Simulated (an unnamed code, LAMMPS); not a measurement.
**What do other settings change for glassy Ga2O3 (115 atoms)?**

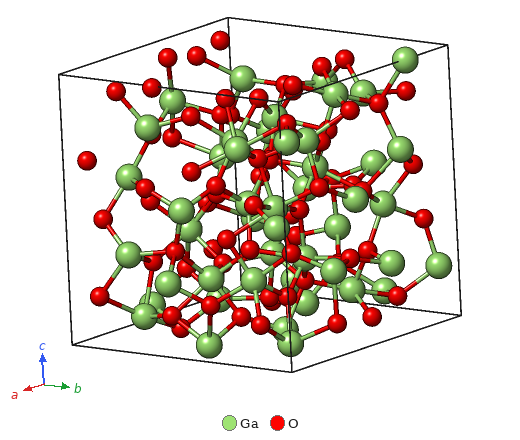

The cell (gallium green, oxygen red). Bonds to atoms that aren't drawn are left out. Some periodic images of atoms are drawn too.

Density of this cell: 5.30 g/cm³. The cell holds 115 atoms: 46 Ga and 69 O. Cell: a = 11.054 Å, b = 11.054 Å, c = 11.054 Å, α = 90.0°, β = 90.0°, γ = 90.0°. 115 atoms (46 Fe, 69 O) placed at random at 4.52 g/cm³, melted at 4500 K for 20 ps at fixed volume with the Morse and Coulomb pair potential with partial charges (Pedone, Malavasi, Menziani, Cormack and Segre, J. Phys. Chem. B 110, 11780 (2006)). Quenched from 4500 K to 300 K at 100 K/ps and fixed volume, held 5 ps. Then Fe was replaced by Ga (the potential has no terms for the new elements, so the cell is a start for a DFT relaxation).

Geometry: as built.

Reference run: Kohn-Sham DFT, PBE, PAW (set soft_2), plane waves (unnamed code), cutoff 420 eV, Γ point, fixed occupations.

| Quantity | Value |
| --- | --- |
| r.m.s. force component | 0.6008 eV/Å |
| pressure | -12.27 GPa |
| gap (highest filled to lowest empty level) | 0.5754 eV |
| SCF cycles | 10 |
| time | 4.2 s on 1 × NVIDIA H100 80GB HBM3 with 6 threads of AMD EPYC 7R13 (Zen 3), shared host |

**Question.** The same geometry is run again with each of these changes. How far do the results move, and how long does each run take?
- functional HSE06
- functional r2SCAN (500 eV)
- functional LDA
- functional PBE0
- functional PBEsol
- functional B3LYP
- accuracy = "medium"

Each row is set against the plane-wave reference (Kohn-Sham DFT, PBE, PAW (set soft_2), plane waves; r.m.s. force component 0.601 eV/Å). Energies are set beside the reference only for runs with its functional, potentials and electron count. Times are for 1 × NVIDIA H100 80GB HBM3 with 6 threads of AMD EPYC 7R13 (Zen 3), shared host. The reference's time includes grids, which some other runs skip.

| run | Δ force, r.m.s. (meV/Å) | share of r.m.s. force (%) | Δ energy (meV/atom) | Δ pressure (GPa) | Δ gap (eV) | cycles | time | host memory (GiB) | planned on the GPU (GiB) |
| --- | --- | --- | --- | --- | --- | --- | --- | --- | --- |
| reference | - | - | - | - | - | 10 | 4.2 s | 1.2 | 4.9 |
| functional HSE06 | 128 | 21.3 | - | -8.05 | 1.54 | 24 | 60 s | 5.7 | 5.9 |
| functional r2SCAN (500 eV) | 92.6 | 15.4 | - | -7.71 | 0.532 | 10 | 4.9 s | 1.4 | 5.6 |
| functional LDA | 120 | 19.9 | - | -10.7 | -0.084 | 11 | 3.3 s | 1.1 | 4.9 |
| functional PBE0 | 129 | 21.5 | - | -8.25 | 2.26 | 25 | 66 s | 5.8 | 5.9 |
| functional PBEsol | 52.7 | 8.77 | - | -5.64 | -0.0582 | 11 | 5 s | 1.1 | 4.9 |
| functional B3LYP | 111 | 18.5 | - | -3.54 | 1.83 | 25 | 64 s | 5.8 | 5.9 |
| accuracy = "medium" | 0 | 1.0e-4 | 0 | 0 | 0 | 10 | 3 s | 1.2 | 4.9 |

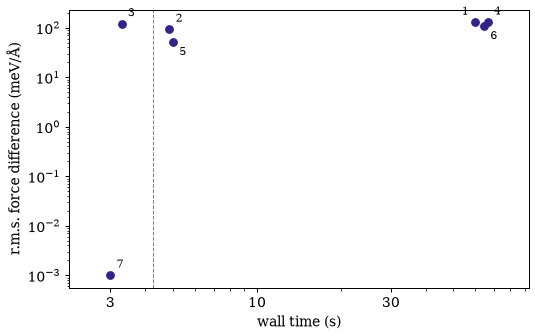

Force difference from the reference against wall time; the dashed line marks the reference's time. Points: 1 functional HSE06; 2 functional r2SCAN (500 eV); 3 functional LDA; 4 functional PBE0; 5 functional PBEsol; 6 functional B3LYP; 7 accuracy = "medium".

Accuracy = "medium" had no effect here: forces stay within 0.002 meV/Å and the energy within 0.002 meV/atom. Among the changes of functional, dispersion, potentials or spin set against this reference, functional PBE0 moves the forces most, by 129 meV/Å r.m.s. (21 %). The gap changes by +1.54 eV with HSE06. 

[Hosts, paths, dates, database ids (printed as entryN), source tags and the programs' standing remarks are cut or masked in the printed files.]
